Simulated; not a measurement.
**BaTiO3: deformation potentials from strained cells**

Wanted: volume and shear deformation potentials of BaTiO3, with elastic constants from the same runs. The cell was relaxed beforehand at this level; its volume lies 2.7 % under that of the starting entry.

Main program and level: unnamed code; DFT PBEsol, scalar-relativistic, plane waves, PAW; PAW set soft_1.

### 1. The structure

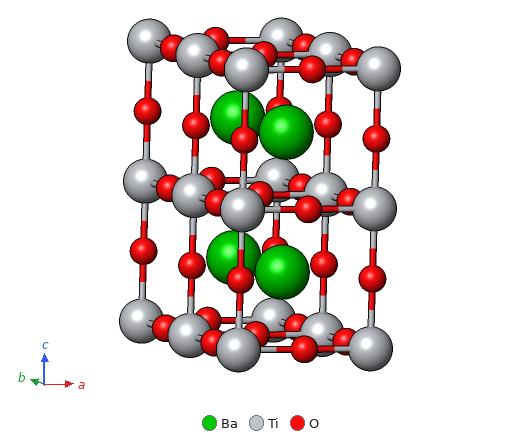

The cell as given, slightly off an axis (barium green, titanium light grey, oxygen red). 1×2×2 cells are drawn. Some periodic images of atoms are drawn too.

### 2. Tight relaxation

The runs that follow take small differences, which need a base closer to rest than an ordinary relaxation gives.

The input, input.yaml:

```yaml
crystal:
  lattice:
    - [3.9700537173, 0.0, 0.0]
    - [0.0, 3.9700537173, 0.0]
    - [0.0, 0.0, 3.9700537173]
  atoms:
    - { symbol: Ba, position: [0.5, 0.5, 0.5] }
    - { symbol: Ti, position: [0.0, 0.0, 0.0] }
    - { symbol: O, position: [0.5, 0.0, 0.0] }
    - { symbol: O, position: [0.0, 0.5, 0.0] }
    - { symbol: O, position: [0.0, 0.0, 0.5] }
kpoints:
  mp_grid: { grid: [6, 6, 6] }
hamiltonian:
  xc: pbesol
  pseudopotentials: { kind: paw, paw: { folder: soft_1 }, xc_functional: pbe }
scf:
  occupations: { method: fixed }
output:
  forces: true
  stress: true
  eigenvalues: true
basis:
  ecutwfc: 600.0
relax:
  adjacent_minimum: "off"
  f_tol: 0.001
  max_steps: 60
  cell: { stress_tol: 0.01 }
```

Command:

```console
$ dft run input.yaml --threads 4 --pin off --max-ram 10240MiB --backend cpu --events-out ev --progress --plain --runs-dir out
```

Numbers of over 12 decimals in the logs are rounded to 6 here.

Log:

```text
Engine: dft, aarch64-unknown-linux-gnu
Pseudopotentials: kind: paw
Pseudopotential: Ba, paw, valence charge 10, recommended cutoff 420 eV (normal), soft_1/Ba.paw
Pseudopotential: Ti, paw, valence charge 12, recommended cutoff 420 eV (normal), soft_1/Ti.paw
Pseudopotential: O, paw, valence charge 6, recommended cutoff 420 eV (normal), soft_1/O.paw
Functional definition: PBEsol
[...]
F+E_penalty+E_count = -10027.63781339 eV   max|allowed force component| = 2.248e-30 eV/Å   (the final SCF, on the basis selected at the relaxed cell)
  cell:  # Å, volume = 62.5675 Å³
    - [3.969930, 0, 0.0]
    - [0, 3.969930, 0.0]
    - [0.0, 0.0, 3.969930]
  atoms:
    - { symbol: Ba, position: [0.5, 0.5, 0.5] }
    - { symbol: Ti, position: [0, 0, 0] }
    - { symbol: O, position: [0.5, 0, 0] }
    - { symbol: O, position: [0, 0.5, 0] }
    - { symbol: O, position: [0, 0, 0.5] }
[key lines of the parts left out:]
SCF converged after 8 iterations
Free energy (F): -10027.637813 eV
Fermi energy:    10.473272 eV
P = ⅓ Tr σ = 0.0008 GPa (0.008 kbar)
```

Wall time 5.2 s (4 threads of Arm Neoverse N1, shared host); peak memory 0.44 GiB; 19 s of CPU time.

Little changed from the start: no atom moved by 0.005 Å and no cell edge by 0.1 %.

This step gave:

| Item | Value |
| --- | --- |
| free energy | -10027.6378 eV |
| pressure | 7.92e-4 GPa |
| energy per atom | -2005.5276 eV |
| volume per atom | 12.51 Å³/atom |
| VBM k | -0.5, -0.5, -0.5 |
| CBM k | 0, 0, 0 |
| gap on the ground-state mesh | 1.820 eV |
| direct gap on the ground-state mesh | 1.890 eV |

### 3. Effective masses

The curvature is taken from levels at small steps around each extremum, in 13 directions and at two step lengths.

The input, input.yaml:

```yaml
crystal:
  lattice:
    - [3.9699304381, 0.0, 0.0]
    - [0.0, 3.9699304381, 0.0]
    - [0.0, 0.0, 3.9699304381]
  atoms:
    - { symbol: Ba, position: [0.5, 0.5, 0.5] }
    - { symbol: Ti, position: [0.0, 0.0, 0.0] }
    - { symbol: O, position: [0.5, 0.0, 0.0] }
    - { symbol: O, position: [0.0, 0.5, 0.0] }
    - { symbol: O, position: [0.0, 0.0, 0.5] }
kpoints:
  mp_grid: { grid: [6, 6, 6] }
hamiltonian:
  xc: pbesol
  pseudopotentials: { kind: paw, paw: { folder: soft_1 }, xc_functional: pbe }
scf:
  occupations: { method: gaussian, width: 0.01 }
  n_extra_bands: 11
output:
  eigenvalues: true
  eigenstates:
    kpoints:
      - [0.0, 0.0, 0.0]
      - [0.005054672, 0.0, 0.0]
      - [0.0, 0.005054672, 0.0]
      - [0.0, 0.0, 0.005054672]
      - [0.003574193, 0.003574193, 0.0]
      - [0.003574193, -0.003574193, 0.0]
      - [0.003574193, 0.0, 0.003574193]
      - [0.003574193, 0.0, -0.003574193]
      [... 151 more points cut here ...]
basis:
  ecutwfc: 600.0
checkpoint:
  read: start.run
  write: ck
  compress: false
  write_wavefunctions: false
  write_every: 100000
```

Log:

```text
Warning: checkpoint.read: basis.xc_grid differs: saved 2, current 1 (points along each axis for each point of the dense box; where the key is left out runs that use forces, runs that use the stress, dielectric runs by a finite field, finite-displacement phonons, runs of phonons.displacement_patterns under a GGA or a meta-GGA, phonons by method: dfpt, dielectric runs by the response, runs on support functions, runs on [...]
[...]
--- Band table (eV; the first three rows and the last of 20) ---
  k-point 0: bands = [... 16 lower, 9.3064, 10.4027, 10.4027, 10.4027, 12.2930, 12.2930, 12.2930, 14.6537, ... 7 higher]
  k-point 1: bands = [... 16 lower, 9.0753, 9.7511, 10.2081, 10.2081, 12.3273, 12.8419, 12.8419, 14.6564, ... 7 higher]
  k-point 2: bands = [... 16 lower, 8.6992, 8.8618, 9.9229, 9.9229, 12.3979, 13.7326, 13.7326, 14.6597, ... 7 higher]
  k-point 19: bands = [... 16 lower, 8.1427, 10.4733, 10.4733, 10.4733, 14.8541, 14.8541, 14.8541, 17.3421, ... 7 higher]
[key lines of the parts left out:]
SCF converged after 6 iterations
Free energy (F): -10027.637863 eV
Fermi energy:    11.383162 eV
```

Elapsed: 10 s, on 4 threads; peak memory 0.52 GiB.

Numbers from this step:

| Item | Value |
| --- | --- |
| free energy | -10027.6379 eV |
| gap | 1.820 eV |
| least direct gap at the extrema | 1.890 eV |

Principal masses from central differences at 0.008 and 0.03 1/Å; none where several bands meet, where no mass tensor could be fitted or where the gap at the point is too small for a parabola. Band extrema:

| band | point | k1 | k2 | k3 | valleys in the zone | degeneracy | E - E_VBM (eV) | direct gap there (eV) | m1 (m_e) | m2 (m_e) | m3 (m_e) | DOS mass of one valley (m_e) | conductivity mass (m_e) | non-parabolicity (1/eV) |
| --- | --- | --- | --- | --- | --- | --- | --- | --- | --- | --- | --- | --- | --- | --- |
| conduction | Γ | 0 | 0 | 0 | 1 | 3 | 1.82 | 1.89 | - | - | - | - | - | - |
| valence | R | -0.5 | -0.5 | -0.5 | 1 | 3 | 0 | 4.381 | - | - | - | - | - | - |
| valence | Γ | 0 | 0 | 0 | 1 | 3 | -0.0706 | 1.89 | - | - | - | - | - | - |

The refined gap is 1.820 eV, within a few meV of the value on the ground-state mesh. The valence top is threefold here, which spin–orbit coupling would split.

### 4. Strained cell: uniform, +0.5 %

Uniform scaling of the cell gives the volume potentials and the stiffness against it.

The cell differs from the one that the last finished run ended in (a 3.970 → 3.990 Å, b 3.970 → 3.990 Å, c 3.970 → 3.990 Å).

input.yaml, the sections that differ from step 3:

```yaml
crystal:
  lattice:
    - [3.9897800903, 0.0, 0.0]
    - [0.0, 3.9897800903, 0.0]
    - [0.0, 0.0, 3.9897800903]
  atoms:
    - { symbol: Ba, position: [0.5, 0.5, 0.5] }
    - { symbol: Ti, position: [0.0, 0.0, 0.0] }
    - { symbol: O, position: [0.5, 0.0, 0.0] }
    - { symbol: O, position: [0.0, 0.5, 0.0] }
    - { symbol: O, position: [0.0, 0.0, 0.5] }
scf:
  occupations: { method: gaussian, width: 0.01 }
  n_extra_bands: 9
output:
  forces: true
  stress: true
  eigenvalues: true
  eigenstates: { kpoints: [[0.0, 0.0, 0.0], [0.5, 0.5, 0.5]] }
  write_potential: true
  volumetric_format: npy
# kpoints, hamiltonian, basis: as in step 3
# checkpoint: removed
```

Log:

```text
[...]
Crystal: 5 atoms, lattice volume = 63.511 Å³
Basis set: ecut = 600 eV, 2103 PW (Γ), exchange–correlation on 64×64×64 points (8 copies of the dense FFT grid, shifted against one another)
Bands: 29, of which v1, the nominal top of the filled ones, is band 20 counted from 1 (19 counted from 0)
Symmetry: 48 space group operations
[...]
k-points: 20 of 216
[...]
k-point 0: bands = [... 16 lower, 9.1179, 10.1715, 10.1715, 10.1715, 12.0484, 12.0484, 12.0484, 14.3332, ... 5 higher]
  k-point 1: bands = [... 16 lower, 8.8924, 9.5293, 9.9811, 9.9811, 12.0814, 12.5842, 12.5842, 14.3351, ... 5 higher]
  k-point 2: bands = [... 16 lower, 8.5061, 8.6549, 9.7028, 9.7028, 12.1496, 13.4523, 13.4523, 14.3378, ... 5 higher]
  k-point 19: bands = [... 16 lower, 7.9164, 10.2595, 10.2595, 10.2595, 14.5436, 14.5436, 14.5436, 17.0560, ... 5 higher]
[key lines of the parts left out:]
SCF converged after 7 iterations
Free energy (F): -10027.630030 eV
Fermi energy:    11.153948 eV
P = ⅓ Tr σ = -2.6073 GPa (-26.073 kbar)
```

Elapsed: 2.5 s, on 4 threads; peak memory 0.43 GiB; 8.8 s of CPU time.

From the run's Fermi level; bands 1 to 20 are filled. Levels at the listed points:

| k1 | k2 | k3 | band 18 (eV) | band 19 (eV) | band 20 (eV) | band 21 (eV) | band 22 (eV) | band 23 (eV) |
| --- | --- | --- | --- | --- | --- | --- | --- | --- |
| 0 | 0 | 0 | -0.9825 | -0.9825 | -0.9825 | 0.8945 | 0.8945 | 0.8945 |
| 0.5 | 0.5 | 0.5 | -0.8945 | -0.8945 | -0.8945 | 3.39 | 3.39 | 3.39 |

The pressure is -2.61 GPa.

The run ends at a pressure of -2.61 GPa.

### 5. Strained cell: uniform, -0.5 %

The opposite sign, so that central differences cancel the even orders.

The cell differs from the one that the last finished run ended in (a 3.990 → 3.950 Å, b 3.990 → 3.950 Å, c 3.990 → 3.950 Å).

input.yaml, as its differences from that of step 4:

```diff
@@ -2,5 +2,5 @@
   lattice:
-    - [3.9897800903, 0.0, 0.0]
-    - [0.0, 3.9897800903, 0.0]
-    - [0.0, 0.0, 3.9897800903]
+    - [3.950080786, 0.0, 0.0]
+    - [0.0, 3.950080786, 0.0]
+    - [0.0, 0.0, 3.950080786]
   atoms:
```

Log:

```text
[...]
Crystal: 5 atoms, lattice volume = 61.634 Å³
Basis set: ecut = 600 eV, 2103 PW (Γ), exchange–correlation on 64×64×64 points (8 copies of the dense FFT grid, shifted against one another)
Bands: 29, of which v1, the nominal top of the filled ones, is band 20 counted from 1 (19 counted from 0)
Symmetry: 48 space group operations
[...]
k-points: 20 of 216
[...]
k-point 0: bands = [... 16 lower, 9.4984, 10.6391, 10.6391, 10.6391, 12.5416, 12.5416, 12.5416, 14.9801, ... 5 higher]
  k-point 1: bands = [... 16 lower, 9.2614, 9.9780, 10.4401, 10.4401, 12.5771, 13.1039, 13.1039, 14.9841, ... 5 higher]
  k-point 2: bands = [... 16 lower, 8.8969, 9.0734, 10.1478, 10.1478, 12.6503, 14.0180, 14.0180, 14.9882, ... 5 higher]
  k-point 19: bands = [... 16 lower, 8.3756, 10.6912, 10.6912, 10.6912, 15.1707, 15.1707, 15.1707, 17.6338, ... 5 higher]
[key lines of the parts left out:]
SCF converged after 7 iterations
Free energy (F): -10027.629735 eV
Fermi energy:    11.616412 eV
P = ⅓ Tr σ = 2.8061 GPa (28.061 kbar)
```

Run time: 2.5 s. Hardware: 4 threads; peak memory 0.43 GiB.

From the run's Fermi level; bands 1 to 20 are filled. Levels at the listed points:

| k1 | k2 | k3 | band 18 (eV) | band 19 (eV) | band 20 (eV) | band 21 (eV) | band 22 (eV) | band 23 (eV) |
| --- | --- | --- | --- | --- | --- | --- | --- | --- |
| 0 | 0 | 0 | -0.9774 | -0.9774 | -0.9774 | 0.9252 | 0.9252 | 0.9252 |
| 0.5 | 0.5 | 0.5 | -0.9252 | -0.9252 | -0.9252 | 3.554 | 3.554 | 3.554 |

The pressure is 2.81 GPa.

The run ends at a pressure of 2.81 GPa.

### 6. Strained cell: along z, +0.5 %

A stretch along z lowers the symmetry: it can split degenerate edges and shift valleys on the z axis against those on x and y.

The cell differs from the one that the last finished run ended in (a 3.950 → 3.970 Å, b 3.950 → 3.970 Å, c 3.950 → 3.990 Å).

input.yaml, as its differences from that of step 5:

```diff
@@ -2,5 +2,5 @@
   lattice:
-    - [3.950080786, 0.0, 0.0]
-    - [0.0, 3.950080786, 0.0]
-    - [0.0, 0.0, 3.950080786]
+    - [3.9699304381, 0.0, 0.0]
+    - [0.0, 3.9699304381, 0.0]
+    - [0.0, 0.0, 3.9897800903]
   atoms:
```

Log:

```text
[...]
Crystal: 5 atoms, lattice volume = 62.880 Å³
Basis set: ecut = 600 eV, 2103 PW (Γ), exchange–correlation on 64×64×64 points (8 copies of the dense FFT grid, shifted against one another)
Bands: 29, of which v1, the nominal top of the filled ones, is band 20 counted from 1 (19 counted from 0)
Symmetry: 16 space group operations
[...]
k-points: 40 of 216
[...]
k-point 0: bands = [... 16 lower, 9.2493, 10.3209, 10.3274, 10.3274, 12.2081, 12.2081, 12.2173, 14.5275, ... 5 higher]
  k-point 1: bands = [... 16 lower, 9.0066, 9.6713, 10.1355, 10.1355, 12.2502, 12.7441, 12.7441, 14.5678, ... 5 higher]
  k-point 2: bands = [... 16 lower, 8.6672, 8.7827, 9.8534, 9.8534, 12.3180, 13.6150, 13.6150, 14.5710, ... 5 higher]
  k-point 39: bands = [... 16 lower, 8.0826, 10.3976, 10.3976, 10.4103, 14.7426, 14.7426, 14.7659, 17.2365, ... 5 higher]
[key lines of the parts left out:]
SCF converged after 7 iterations
Free energy (F): -10027.636281 eV
Fermi energy:    11.309223 eV
P = ⅓ Tr σ = -0.8819 GPa (-8.819 kbar)
```

Elapsed: 4.4 s, on 4 threads; peak memory 0.47 GiB; 16 s of CPU time.

From the run's Fermi level; bands 1 to 20 are filled. Levels at the listed points:

| k1 | k2 | k3 | band 18 (eV) | band 19 (eV) | band 20 (eV) | band 21 (eV) | band 22 (eV) | band 23 (eV) |
| --- | --- | --- | --- | --- | --- | --- | --- | --- |
| 0 | 0 | 0 | -0.9884 | -0.9819 | -0.9819 | 0.8989 | 0.8989 | 0.908 |
| 0.5 | 0.5 | 0.5 | -0.9116 | -0.9116 | -0.8989 | 3.433 | 3.433 | 3.457 |

At this level the gap is 1.80 eV on the k-mesh of the self-consistent run, which can miss the band edges.

### 7. Strained cell: along z, -0.5 %

The same strain reversed: the difference of the two runs gives the linear term.

The cell differs from the one that the last finished run ended in (c 3.990 → 3.950 Å).

input.yaml, as its differences from that of step 6:

```diff
@@ -4,3 +4,3 @@
     - [0.0, 3.9699304381, 0.0]
-    - [0.0, 0.0, 3.9897800903]
+    - [0.0, 0.0, 3.950080786]
   atoms:
```

Log:

```text
[...]
Crystal: 5 atoms, lattice volume = 62.255 Å³
Basis set: ecut = 600 eV, 2103 PW (Γ), exchange–correlation on 64×64×64 points (8 copies of the dense FFT grid, shifted against one another)
Bands: 29, of which v1, the nominal top of the filled ones, is band 20 counted from 1 (19 counted from 0)
Symmetry: 16 space group operations
[...]
k-points: 40 of 216
[...]
k-point 0: bands = [... 16 lower, 9.3818, 10.4788, 10.4788, 10.4855, 12.3693, 12.3787, 12.3787, 14.7432, ... 5 higher]
  k-point 1: bands = [... 16 lower, 9.1447, 9.8318, 10.2814, 10.2814, 12.4049, 12.9407, 12.9407, 14.7460, ... 5 higher]
  k-point 2: bands = [... 16 lower, 8.7354, 8.9415, 9.9929, 9.9929, 12.4785, 13.8517, 13.8517, 14.7495, ... 5 higher]
  k-point 39: bands = [... 16 lower, 8.2532, 10.5368, 10.5503, 10.5503, 14.9433, 14.9674, 14.9674, 17.4195, ... 5 higher]
[key lines of the parts left out:]
SCF converged after 7 iterations
Free energy (F): -10027.636224 eV
Fermi energy:    11.459819 eV
P = ⅓ Tr σ = 0.9217 GPa (9.217 kbar)
```

It took 4.3 s on 4 threads; peak memory 0.46 GiB.

From the run's Fermi level; bands 1 to 20 are filled. Levels at the listed points:

| k1 | k2 | k3 | band 18 (eV) | band 19 (eV) | band 20 (eV) | band 21 (eV) | band 22 (eV) | band 23 (eV) |
| --- | --- | --- | --- | --- | --- | --- | --- | --- |
| 0 | 0 | 0 | -0.981 | -0.981 | -0.9743 | 0.9095 | 0.9189 | 0.9189 |
| 0.5 | 0.5 | 0.5 | -0.9231 | -0.9095 | -0.9095 | 3.483 | 3.508 | 3.508 |

The run ends at a pressure of 0.92 GPa.

(Continued in part 2 of 2.)

[Launcher and loader lines and one remark on files are left out of these logs.]

[Logs are printed without paths, hosts, clocks, repeated set-up lines and the standing remarks that a program may print on its own settings, such as how far it seeks lower states.]

[Hosts, paths, dates, database ids (printed as entryN), source tags and the programs' standing remarks are cut or masked in the printed files.]
